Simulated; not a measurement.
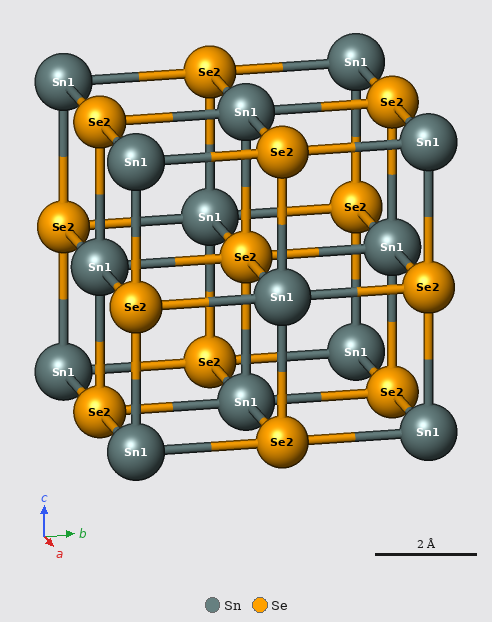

Figure 1. The input geometry (ball-and-stick view of the cell 4 times as large as that of the calculation, set on its symmetry axes, seen slightly off an axis; atoms are numbered from 1 in the order of the input).

Single-point calculation of SnSe

SnSe (2 atoms in the cell), computed with DFT, PBE, all-electron LAPW, no spin polarisation.

The structure derives from a Materials Project entry. Figures and captions count atoms from 1; the log counts them from 0 in places.

The input
```yaml
crystal:
  lattice:
    - [0.0, 3.0104337128, 3.0104337128]
    - [3.0104337128, 0.0, 3.0104337128]
    - [3.0104337128, 3.0104337128, 0.0]
  atoms:
    - { symbol: Sn, position: [0.0, 0.0, 0.0] }
    - { symbol: Se, position: [0.5, 0.5, 0.5] }
kpoints:
  mp_grid: { grid: [9, 9, 9] }
scf:
  occupations: { method: fermi_dirac, width: 0.05 }
  convergence: { dr2_threshold: 1.0e-05 }
  mixing: { algorithm: anderson, beta: 0.3 }
hamiltonian:
  xc: pbe
  pseudopotentials: { kind: all_electron, lapw: { basis_error: 0.001 } }
output:
  forces: true
  stress: true
  eigenvalues: true
  populations: true
```

Run on 1 thread of Intel Xeon (Sapphire Rapids), 16 GiB of memory available, shared host.

Launched with:
```bash
dft run input.yaml --threads 1 --pin off --max-ram 2048MiB --backend cpu --events-out ev --progress --plain --runs-dir out
```

Log
```
Warning: scf.convergence.dr2_threshold = 1e-5 eV is looser than this run's default, which is 1e-7 eV or tighter. The error in the forces grows as the threshold's square root, so leave the key out unless less accurate forces are enough
Warning: output.stress: scf.convergence.dr2_threshold = 1e-5 eV is looser than the 1e-7 eV advised for a printed stress on datasets or a basis made for the crystal, by an estimate of what a threshold leaves in their stress. Set scf.convergence.dr2_threshold to 1e-7 eV or tighter
Sn: projections on atomic orbitals take those of the free atom 1s2 2s2 2p6 3s2 3p6 3d10 4s2 4p6 4d10 5s2 5p2, of charge +0.00 (hamiltonian.pseudopotentials.projection_atoms)
Se: projections on atomic orbitals take those of the free atom 1s2 2s2 2p6 3s2 3p6 3d10 4s2 4p4, of charge +0.00 (hamiltonian.pseudopotentials.projection_atoms)
LAPW: plane waves up to 7.059 Å⁻¹, error target 1.0e-3 eV per atom; small_component_spin mean_spin; Se in spheres of 1.434 Å, 24 of its electrons in bands, Dirac shells []; Sn in spheres of 1.577 Å, 22 of its electrons in bands, Dirac shells [] (how accurate: hamiltonian.pseudopotentials.lapw.basis_error, Limitations)
Engine: dft, x86_64-unknown-linux-gnu
Pseudopotentials: kind: all_electron
Pseudopotential: Sn, LAPW, valence charge 22, lapw/all_electron/scalar/gaussian/Sn, Koelling and Harmon's equation, gaussian nucleus
Pseudopotential: Se, LAPW, valence charge 24, lapw/all_electron/scalar/gaussian/Se, Koelling and Harmon's equation, gaussian nucleus
Functional definition: PBE
  parameter kappa = 0.804
  parameter beta = 0.06672455060314922
  exchange = pbe_x(kappa = kappa, mu = beta*pi^2/3)
  correlation = pbe_c(beta = beta)
Crystal: 2 atoms, lattice volume = 54.565 Å³
Basis set: ecut = 189.83984039377947 eV, 331 PW (Γ), exchange–correlation at level 2
Bands: 28, of which v1, the nominal top of the filled ones, is band 23 counted from 1 (22 counted from 0)
Symmetry: 48 space group operations
Space group: Fm-3m (ITA 225), of the structure as read, at distance tolerance 3.8e-5 Å
k-points: 35 of 729
Non-local potential: Sn, projectors of the file, none
Non-local potential: Se, projectors of the file, none
Initial density: superposition of atomic densities (chi_scale 0.1, normalization cell, long waves kept (reshape's long-wave potential 0.00 eV rms))
Initial wavefunctions: plane waves of lowest kinetic energy (no species holds an atomic orbital)
Functional: x = pbe(κ = 0.804, μ = 0.2195149727645171), c = pbe(β = 0.06672455060314922)
iter 1 solved again at ethr=1.27e-3 eV; its pass at ethr=1.00e-1 eV (dr2=5.83e-1 eV) is discarded
SCF iter   1: F=—  HF=-234216.151850 eV  |F-HF|=—  |Δ(HF+E_count)|=         —  Δρ=2.17e-2  dr2=5.83e-1  ethr=1.27e-3  ⟨swp⟩=2.2  Hψ=6169  notcnv=0
preconditioner: auto → none  [insulator: Δε(μ)=0.752 eV  Ē_g=18.124 eV  σ=0.050 eV  W_gap=1.00  n_scr=14 (ndim 8)  ℏωp=22.5 eV  f_vac=0.041  D(μ)=0.00/eV (n_scr^D=0)  ε∞_Penn≈2.5]
SCF iter   2: F=—  HF=-234215.972206 eV  |F-HF|=—  |Δ(HF+E_count)|=   1.80e-1  Δρ=8.36e-3  dr2=7.19e-2  ethr=1.27e-3  ⟨swp⟩=2.0  Hψ=3081  notcnv=0  κ⁻¹=1.0e0(r=1)
SCF iter   3: F=—  HF=-234215.963884 eV  |F-HF|=—  |Δ(HF+E_count)|=   8.32e-3  Δρ=3.73e-3  dr2=8.96e-3  ethr=1.56e-4  ⟨swp⟩=2.0  Hψ=2913  notcnv=0  κ⁻¹=4.5e-3(r=2)
iter 4 solved again at ethr=1.76e-6 eV; its pass at ethr=1.95e-5 eV (dr2=8.11e-4 eV) is discarded
SCF iter   4: F=—  HF=-234215.966121 eV  |F-HF|=—  |Δ(HF+E_count)|=         —  Δρ=1.21e-3  dr2=8.13e-4  ethr=1.76e-6  ⟨swp⟩=2.0  Hψ=4954  notcnv=0  κ⁻¹=4.5e-3(r=2)
the basis was enlarged: its passes take 44.3 KiB over the memory plan, 1 of 1 planned eigensolver slots
SCF iter   5: F=—  HF=-234215.966402 eV  |F-HF|=—  |Δ(HF+E_count)|=   2.81e-4  Δρ=7.05e-4  dr2=2.63e-4  ethr=1.76e-6  ⟨swp⟩=2.0  Hψ=2908  notcnv=0  κ⁻¹=2.1e-4(r=3)
SCF iter   6: F=—  HF=-234215.966597 eV  |F-HF|=—  |Δ(HF+E_count)|=   1.95e-4  Δρ=7.83e-5  dr2=4.76e-6  ethr=5.72e-7  ⟨swp⟩=2.8  Hψ=2976  notcnv=0  κ⁻¹=4.9e-7(r=4)
SCF iter   7: F=-234215.966600 eV  HF=-234215.966600 eV  |F-HF|=8.41e-8  |Δ(HF+E_count)|=   2.58e-6  Δρ=1.22e-5  dr2=7.87e-8  ethr=1.03e-8  ⟨swp⟩=2.9  Hψ=3027  notcnv=0
SCF 1 converged in 7 iterations: F = -234215.966600 eV  dr2 = 7.87e-8
SCF converged after 7 iterations
Stability not checked: this state was not tested for a lower state beside it, because the mixer in use, unlike msr1, does not test its closes by its own steps (another_mixer; see scf.mixing.algorithm and scf.lower_state_search)
Free energy (F): -234215.966600 eV
Harris-Foulkes:  -234215.966600 eV  (|F-HF|=8.41e-8)
Internal energy: -234215.966498 eV  (E = F + TS)
E sigma→0 (E₀):  -234215.966549 eV
Entropy (-TS):   -0.000101 eV (-0.051 meV/atom)
Fermi energy:    11.039833 eV
--- Per-component energies (eV) ---
  E_band       = -2324.327252
  E_kinetic    = 244478.197044
  E_xc         = -6892.864637
  E_electrostatic = -471801.298905  (all electrons and nuclei)
  E_smearing   = -0.000101  (= −TS)
  E_closure    = 0.000000  (closes the sum)
  E_atoms      = -234207.782353  (free atoms, spherical and without spin; not in F)
  Σ components = -234215.966600   (vs F -234215.966600, Δ=0.00e0)
  Basis errors (estimates in eV, not in F): energy 3.4e-4 per atom: plane waves 3.3e-4 (1.8e-4 summed), levels above the bands 1.0e-51, relativity 5.3e-8, radial functions 1.7e-5, core shells 8.5e-10; eigenvalues (radial functions only) 4.3e-6; not estimated: angular momenta, meshes, grids; target (lapw.basis_error) 1.0e-3; muffin-tin radii Se 1.434 Å, Sn 1.577 Å
--- Forces (eV/Å), atoms counted from 1 ---
  atom   1  Sn    -0.00000000     0.00000000     0.00000000
  atom   2  Se     0.00000000     0.00000000     0.00000000
  max |Σ_I F_I| component: 2.38e-31 eV/Å
--- Stress (GPa, compression-positive) ---
        1.003512      -0.000000      -0.000000
       -0.000000       1.003512      -0.000000
       -0.000000      -0.000000       1.003512
  P = ⅓ Tr σ = 1.0035 GPa (10.035 kbar)
--- Band table (eV; the first three rows and the last of 35) ---
  k-point 0: bands = ["-197.1939", "-136.6605", "-136.6605", "-136.6605", "-118.8057", "-74.5922", "-74.5922", "-74.5922", "-36.8729", "-36.8729", "-36.8714", "-36.8714", "-36.8714", "-10.8158", "-10.8158", "-10.8158", "-10.8131", "-10.8131", "-3.0656", "5.7295", "8.6107", "8.6107", "8.6107", "15.1142", "15.1142", "15.1142", "16.6692", "16.6692"]
  k-point 1: bands = ["-197.1939", "-136.6605", "-136.6605", "-136.6605", "-118.8057", "-74.5922", "-74.5922", "-74.5922", "-36.8729", "-36.8729", "-36.8714", "-36.8714", "-36.8714", "-10.8155", "-10.8153", "-10.8153", "-10.8131", "-10.8131", "-2.9791", "5.2566", "8.6260", "8.6260", "8.9877", "14.3885", "14.5107", "14.5107", "16.6524", "16.9664"]
  k-point 2: bands = ["-197.1939", "-136.6605", "-136.6605", "-136.6605", "-118.8057", "-74.5922", "-74.5922", "-74.5922", "-36.8728", "-36.8728", "-36.8713", "-36.8713", "-36.8713", "-10.8171", "-10.8171", "-10.8148", "-10.8099", "-10.8099", "-2.7399", "4.3149", "8.6775", "8.6775", "9.6577", "13.2217", "13.4816", "13.4816", "16.8280", "17.7379"]
  k-point 34: bands = ["-197.1939", "-136.6605", "-136.6605", "-136.6605", "-118.8057", "-74.5922", "-74.5922", "-74.5922", "-36.8729", "-36.8728", "-36.8713", "-36.8713", "-36.8712", "-10.8320", "-10.8126", "-10.8125", "-10.8079", "-10.7990", "-1.8568", "3.7936", "6.2243", "6.2951", "9.8608", "12.3795", "15.3126", "15.6093", "17.5700", "18.4451"]
--- Löwdin populations: 2 sites ---
  site symbol       q [e]
     0     Sn     49.6768
     1     Se     34.2707
  spilling = 0.000624 (of n_electrons = 84.000000)
```

File populations.tsv
```
# site	symbol	l	j	q
# orbitals = lowdin
# n_electrons = 84.000000
# spilling = 0.000624
# projection_atom_Sn: 1s2 2s2 2p6 3s2 3p6 3d10 4s2 4p6 4d10 5s2 5p2
# projection_atom_Se: 1s2 2s2 2p6 3s2 3p6 3d10 4s2 4p4
0	Sn	0_1S	-	2.000000
0	Sn	0_2S	-	1.999994
0	Sn	0_3S	-	1.999903
0	Sn	0_4S	-	1.998607
0	Sn	0_5S	-	1.884733
0	Sn	1_2P	-	6.000000
0	Sn	1_3P	-	5.999989
0	Sn	1_4P	-	5.998650
0	Sn	1_5P	-	1.796216
0	Sn	2_3D	-	10.000000
0	Sn	2_4D	-	9.998741
1	Se	0_1S	-	1.999996
1	Se	0_2S	-	1.999819
1	Se	0_3S	-	1.996145
1	Se	0_4S	-	1.821441
1	Se	1_2P	-	5.999997
1	Se	1_3P	-	5.999152
1	Se	1_4P	-	4.454607
1	Se	2_3D	-	9.999582
```

Summary

- outcome: converged
- space group (tolerance 0.01 Å): Fm-3m (225)
- electrons in bands (core shells apart): 46
- free energy: −234215.9666 eV
- Fermi energy: 11.040 eV
- pressure: 1.00 GPa
- largest force (length of the vector): under 0.001 eV/Å
- wall time: 5.8 s
- peak memory: 0.34 GiB

Notes

Settings chosen away from the usual ones: scf.convergence.dr2_threshold = 1e-05, scf.mixing.algorithm = "anderson", scf.mixing.beta = 0.3. These settings are looser than, or depart from, a standard set-up, so the numbers are not reference values for this system. Warnings of the run: the SCF threshold is loose for the printed forces; the SCF threshold is looser than advised for the printed stress.
